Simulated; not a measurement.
# Image charges in a defect calculation: H_Be(2) in BeH₂

H on a Be site (H_Be(2)) in BeH₂ (Ibam), in a supercell of 72 atoms. The total energies were computed with PBEsol. The number in brackets tells inequivalent sites apart, in the order of the run's input. The same total energies are turned into formation energies twice: with the image charges screened by the host's static dielectric constant, and with no image correction.

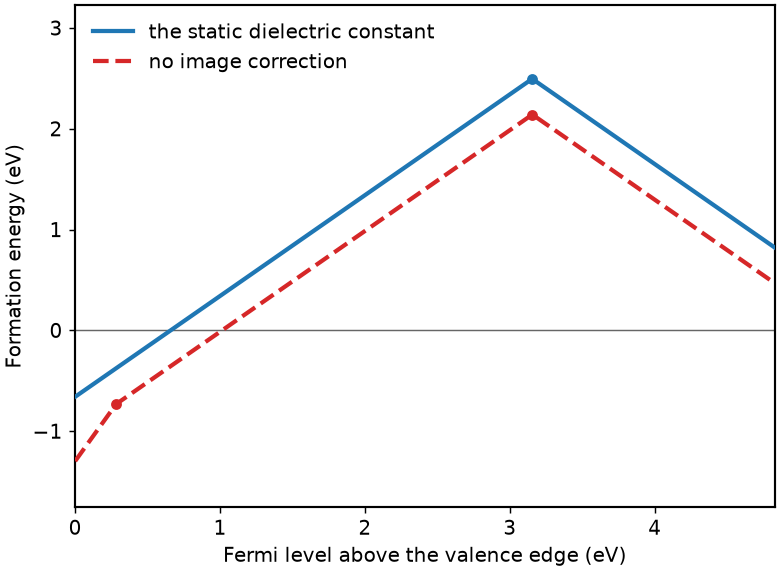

```
charge state  static dielectric constant (eV)  no image correction (eV)  difference (eV)
          +2                             0.12                     −1.30            −1.41
          +1                            −0.66                     −1.01            −0.36
           0                             3.49                      3.49             0.00
          −1                             5.65                      5.30            −0.35
```

A very large dielectric constant was given, which removes the image correction; the state +2 shifts down by 1.41 eV, while the neutral one stays. The lowest states through the gap then read +2 → +1 → −1 in place of +1 → −1. Energies are for the Fermi level at the valence edge, with pure elements as references.

Wall times in the study that this comes from, which may hold more runs than are used here, all on 4 threads of Intel Xeon Platinum 8259CL at 2.50GHz (Skylake/Cascade Lake), shared host:

| run | level | formula | atoms | charge | k-mesh | cutoff | runs | wall time |
| --- | --- | --- | --- | --- | --- | --- | --- | --- |
| relaxation of atoms | PBEsol, spin-polarised | Be23H49 | 72 | -2 to +2 | 1×1×1 | 420 eV | 3 | 93 s to 3.5 min each |
| relaxation of atoms | PBEsol | Be23H49 | 72 | -1 to +1 | 1×1×1 | 420 eV | 2 | 75 s to 1.8 min each |
| relaxation of atoms | PBEsol | BeH2 | 72 | 0 | 1×1×1 | 420 eV | 1 | 8.2 s |
| SCF and bands | PBEsol | BeH2 | 18 | 0 | 8×8×8 | 420 eV | 2 | 39 to 45 s each |
| SCF and fields at the nuclei, from a saved state | PBEsol, spin-polarised | Be23H49 | 72 | -2 to +2 | 2×2×2 | 420 eV | 3 | 38 to 45 s each |
| SCF, from a saved state | PBEsol, spin-polarised | Be23H49 | 72 | 0 | 2×2×2 | 420 eV | 4 | 31 to 37 s each |
| SCF, from a saved state | PBEsol | Be23H49 | 72 | -1 to +1 | 2×2×2 | 420 eV | 2 | 14 to 17 s each |
| SCF | PBEsol | BeH2 | 72 | 0 | 2×2×2 | 420 eV | 1 | 12 s |
| place-levels (post-processing) | PBEsol | Be23H49 | 72 | 0 | – | – | 1 | 1.1 s |
| place-levels (post-processing) (altered settings) | PBEsol | Be23H49 | 72 | 0 | – | – | 1 | 1.3 s |

Each time is that of one step. Some steps read the files of earlier runs, which need not all be listed here.
